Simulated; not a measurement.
# Charge state +2 of W_Si in SiO2 (P3_121), part 2 of 2

Wanted: the geometry of W_Si at charge +2 in SiO2 (P3_121), and the states that it brings. We take a cell of 72 host atoms with 1 Si taken out and 1 W put in.

Plane-wave PAW DFT, r2SCAN; relaxation and single points of a defect supercell at fixed charge in a uniform background.

So far: The structure; Geometry, r2SCAN.

### Step 2. Geometry, r2SCAN (continued)

Level of this step: plane-wave PAW DFT, r2SCAN; relaxation of all atoms of a defect supercell at fixed charge in a uniform background; PAW set soft_1.

The steps of the relaxation:

| step | energy less that of the first step (eV) | largest force component (eV/Å) |
| --- | --- | --- |
| 1 | 0.0000 | 11.3817 |
| 2 | -5.1891 | 3.6903 |
| 3 | -6.9573 | 0.6836 |
| 4 | -6.9418 | 0.7359 |
| 5 | -7.0884 | 0.2564 |
| 6 | -7.0970 | 0.0714 |
| 7 | -7.0978 | 0.0088 |

Relaxation step 4 was tried and not accepted.

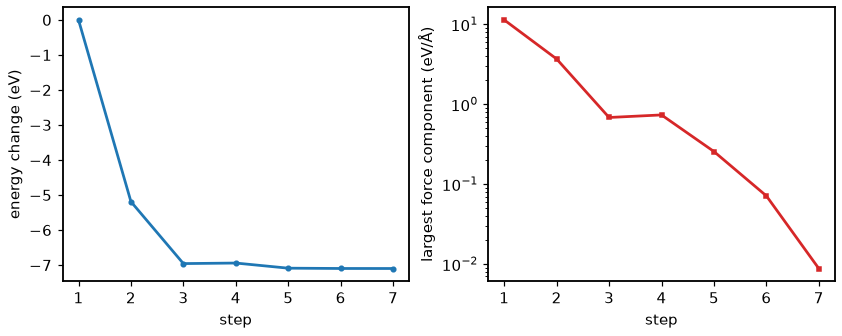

Energy and largest force along the relaxation.

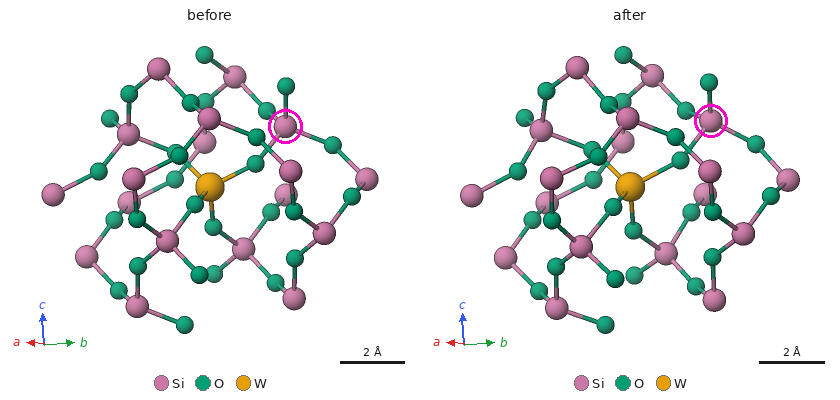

Before and after: the atoms that start within 5 Å of the centre. Si30, which moves most, is ringed if it is among them.

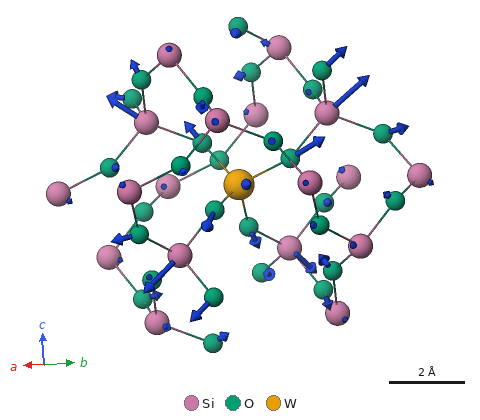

Displacements in the relaxation from the typed sites near the centre, exaggerated, the mean shift taken out; the longest in the cell stands for 0.26 Å.

The atoms that moved most (Å, from the sites as typed, ahead of the random displacement, the mean shift of all atoms taken out):

| atom | dx | dy | dz | length |
| --- | --- | --- | --- | --- |
| Si30 | -0.160 | 0.132 | 0.161 | 0.262 |
| Si38 | 0.193 | -0.073 | -0.161 | 0.262 |
| O14 | -0.030 | 0.182 | 0.090 | 0.206 |
| O9 | 0.171 | 0.067 | -0.091 | 0.205 |
| Si2 | -0.164 | 0.016 | -0.116 | 0.202 |
| Si12 | 0.097 | -0.133 | 0.117 | 0.202 |
| O42 | 0.107 | -0.054 | -0.100 | 0.156 |
| O35 | -0.099 | 0.067 | 0.098 | 0.154 |

The largest force component ends at 0.0088 eV/Å, within the tolerance of 0.02 eV/Å. The energy fell by 7.10 eV, counted from the randomly displaced start.

Neighbours of W10 at the end:

| atom | distance (Å) |
| --- | --- |
| O9 | 1.769 |
| O14 | 1.769 |
| O4 | 1.773 |
| O16 | 1.773 |
| Si38 | 3.297 |
| Si30 | 3.297 |
| Si2 | 3.300 |
| Si12 | 3.300 |

### Step 3. Single point

The relaxed structure is kept and the sampling changed to a 2×2×2 shifted mesh. This run also reports how far each state near the gap is spread.

The sampling is now a 2×2×2 shifted mesh.

qp2.point/input.yaml

```yaml
crystal:
  checkpoint: "../qp2.relax.run"
  host: checkpoint
total_charge: 2
basis:
  ecutwfc: 500
  xc_grid: 2
hamiltonian:
  xc: r2scan
  pseudopotentials: { kind: paw, paw: { folder: soft_1 } }
kpoints:
  mp_grid: { grid: [2, 2, 2], shift: [0.5, 0.5, 0.5] }
scf:
  occupations: { method: fermi_dirac, width: 0.01 }
  max_iter: 80
output:
  forces: true
  eigenvalues: true
  charged_corrections:
    epsilon: [2.49, 2.49, 2.52]
    static_epsilon: [4.64, 4.64, 4.86]
    defect_position: [0.265514, 0.265514, 0.5]
  eigenstates: { localisation: true }
  populations: true
checkpoint:
  read: "../qp2.relax.run"
  write: "../qp2.point.run"
  compress: false
  write_wavefunctions: false
  write_every: 100000
```

Command:

```console
$ dft run input.yaml --threads 4 --pin off --max-ram 15073MiB --backend cpu --events-out ev --progress --plain --runs-dir out
```

Numbers of over 12 decimals in the logs are rounded to 6 here.

What it wrote:

```text
[...]
crystal.checkpoint: the structure is that of <dir>, a `relax` run, at its step 7: its result, under r2scan at a charge of 2 e; 72 atoms read, 0 with a starting moment; crystal.structure_sha256 for this input is
[...]
Crystal: 72 atoms, lattice volume = 908.797 Å³
Basis set: ecut = 500 eV, 23025 PW (Γ), exchange–correlation on 144×144×160 points (8 copies of the dense FFT grid, shifted against one another)
Bands: 268, of which v1, the nominal top of the filled ones, is band 196 counted from 1 (195 counted from 0)
Symmetry: 1 space group operations
[...]
k-points: 4 of 8 (time reversal used)
[...]
Stability of the state it starts from, as read at its close in the unpolarized treatment: not read negative (Ritz values of 1 − χ₀K, real part plus size of imaginary part, from 0.95 to 1.2, by its mixing steps under no symmetry)
[...]
SCF iter   4: F=-52487.456591 eV  HF=-52487.456591 eV  |F-HF|=1.02e-8  |Δ(HF+E_count)|=   6.35e-8  Δρ=2.55e-6  dr2=5.97e-8  dr2_τ=6.78e-9  ethr=2.55e-11  ⟨swp⟩=7.8  Hψ=5237  notcnv=0
SCF 1 converged in 4 iterations: F = -52487.456591 eV  dr2 = 5.97e-8
[...]
SCF converged after 4 iterations
Free energy (F): -52487.456591 eV
[...]
Internal energy: -52487.456591 eV  (E = F + TS)
E sigma→0 (E₀):  -52487.456591 eV
Fermi energy:    4.029696 eV
[...]
--- Forces (eV/Å), atoms counted from 1 ---
  atom   1  Si    -0.00183188    -0.00246141    -0.00151321
  atom   2  Si    -0.00962415    -0.00204446    -0.00661287
  [... 1 atom left out ...]
  atom   4  O      0.00456579     0.00111256     0.00476379
  [... 4 atoms left out ...]
  atom   9  O      0.00172038    -0.00436346    -0.00164461
  atom  10  W      0.00199763     0.00536891    -0.00043916
  [... 1 atom left out ...]
  atom  12  Si     0.00127275    -0.01025204     0.00568737
  [... 1 atom left out ...]
  atom  14  O     -0.00379653    -0.00271838     0.00124515
  [... 1 atom left out ...]
  atom  16  O     -0.00029700     0.00611216    -0.00432729
  [... 13 atoms left out ...]
  atom  30  Si     0.00151960    -0.00764167    -0.00607313
  [... 1 atom left out ...]
  atom  32  O     -0.00232241     0.00119835     0.00422550
  [... 5 atoms left out ...]
  atom  38  Si    -0.00683048    -0.00430868     0.00681704
  [... 34 atoms left out ...]
  max |Σ_I F_I| component: 1.25e-3 eV/Å
[...]
F Makov-Payne    = n/a  (the rows are of the electrons' constant alone; dft place-levels tells what screens the charge)
[...]
--- Band table (eV) ---
[...]
[... further k-points left out ...]
--- Löwdin populations: 72 sites ---
  site symbol       q [e]
     0     Si      2.1864
     1     Si      2.1963
  [... 1 atom left out ...]
     3      O      6.5615
  [... 4 atoms left out ...]
     8      O      6.5586
     9      W     11.8894
  [... 1 atom left out ...]
    11     Si      2.1963
  [... 1 atom left out ...]
    13      O      6.5586
  [... 1 atom left out ...]
    15      O      6.5616
  [... 13 atoms left out ...]
    29     Si      2.1981
  [... 1 atom left out ...]
    31      O      6.7809
  [... 5 atoms left out ...]
    37     Si      2.1981
  [... 34 atoms left out ...]
  spilling = 0.013052 (of n_electrons = 392.000000)
```

It took 1.8 min on 4 threads of Arm Neoverse V1, shared host; peak memory 5.5 GiB.

Reading the cycles: dr2 is the Hartree energy of the density residual (eV), the measure of convergence; HF is the Harris–Foulkes estimate of the energy, which meets the free energy F at convergence.

Under r2SCAN at a 2×2×2 shifted mesh the largest force component on this structure is 0.01 eV/Å.

States next to the filling edge at the first k-point, on the run's own zero (eigenstates.tsv). The participation number counts the atoms that a state is spread over, of 72; bands count from 0.

| spin | band | energy (eV) | occupation | participation | largest share on | share |
| --- | --- | --- | --- | --- | --- | --- |
| both | 190 | 2.220 | 2.00 | 31.7 | O68 | 0.07 |
| both | 191 | 2.267 | 2.00 | 25.0 | O25 | 0.09 |
| both | 192 | 2.323 | 2.00 | 26.9 | O41 | 0.08 |
| both | 193 | 2.342 | 2.00 | 27.0 | O18 | 0.08 |
| both | 194 | 2.364 | 2.00 | 27.3 | O63 | 0.09 |
| both | 195 | 2.412 | 2.00 | 17.2 | O67 | 0.13 |
| both | 196 | 5.646 | 0.00 | 3.0 | W10 | 0.55 |
| both | 197 | 5.672 | 0.00 | 2.9 | W10 | 0.55 |
| both | 198 | 7.228 | 0.00 | 3.3 | W10 | 0.52 |
| both | 199 | 7.497 | 0.00 | 3.3 | W10 | 0.52 |
| both | 200 | 7.684 | 0.00 | 3.3 | W10 | 0.51 |

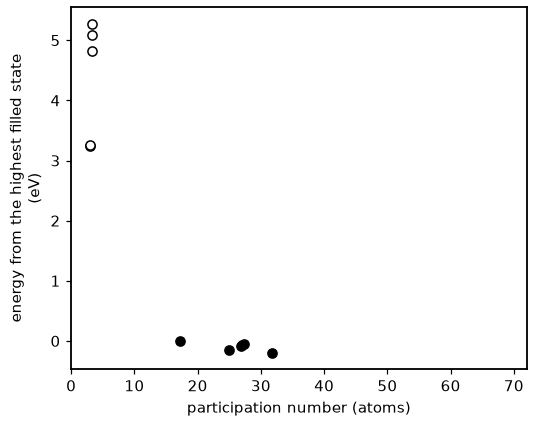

States next to the filling edge at the first k-point: energy against spread. Filled marks are occupied, open marks empty.

Under r2SCAN at the first k-point of a 2×2×2 shifted mesh, the highest filled state is spread over 17 of 72 atoms, and the lowest empty one, 3.23 eV above it, is spread over 3 of 72 atoms.

Valence electrons by atom (Löwdin), nearest atoms first, with the excess over far atoms of the same element, which can also hold differences between inequivalent host sites (the log counts sites from 0):

| atom | distance from the centre (Å) | electrons | excess |
| --- | --- | --- | --- |
| W10 | 0.08 | 11.889 | - |
| O16 | 1.73 | 6.562 | -0.220 |
| O4 | 1.73 | 6.562 | -0.220 |
| O9 | 1.81 | 6.559 | -0.223 |
| O14 | 1.82 | 6.559 | -0.223 |
| Si12 | 3.26 | 2.196 | 0.009 |
| Si2 | 3.27 | 2.196 | 0.009 |
| Si38 | 3.32 | 2.198 | 0.011 |

### Step 4. Results

| Item | Value |
| --- | --- |
| charge | +2 |
| total moment | none, the run has no spin polarisation |
| energy gained in the first finished relaxation of this state as set up | 7.10 eV, from the randomly displaced start |
| largest displacement from the ideal sites | 0.26 Å |
| neighbours of W10 | O 1.77, O 1.77, O 1.77, O 1.77, Si 3.30, Si 3.30, Si 3.30, Si 3.30 Å |
| move of W10 off its site | 0.08 Å |
| highest filled state at the first k-point | spread over 17 of 72 atoms |
| lowest empty state at the first k-point | 3.23 eV above it, spread over 3 of 72 atoms |

At charge +2 the cell relaxes by 7.10 eV from its start (a figure that depends in part on that start) in its first finished relaxation; after the last one (r2SCAN) atoms stand up to 0.26 Å from the ideal sites; at the first k-point the highest filled state is spread over 17 of 72 atoms and the lowest empty one lies 3.23 eV above it. The energy fell by 7.098 eV from the randomly displaced start; against the sites as typed, Si30 ends farthest off, by 0.26 Å, once the mean shift is taken out. Limits: r2SCAN makes the gap too small and tends to spread out bound carriers; spin–orbit coupling, which can matter with heavy atoms, is left out.

[Logs are printed without paths, hosts, clocks, repeated set-up lines and the standing remarks that a program may print on its own settings, such as how far it seeks lower states.]

[Hosts, paths, dates, database ids (printed as entryN), source tags and the programs' standing remarks are cut or masked in the printed files.]

[A defect's name tells the site on which it was built; relaxed atoms can leave that site.]

[For some hosts the program warned that the k-mesh of the response run may be too coarse for force constants and the static dielectric constant; such warnings are not shown here.]
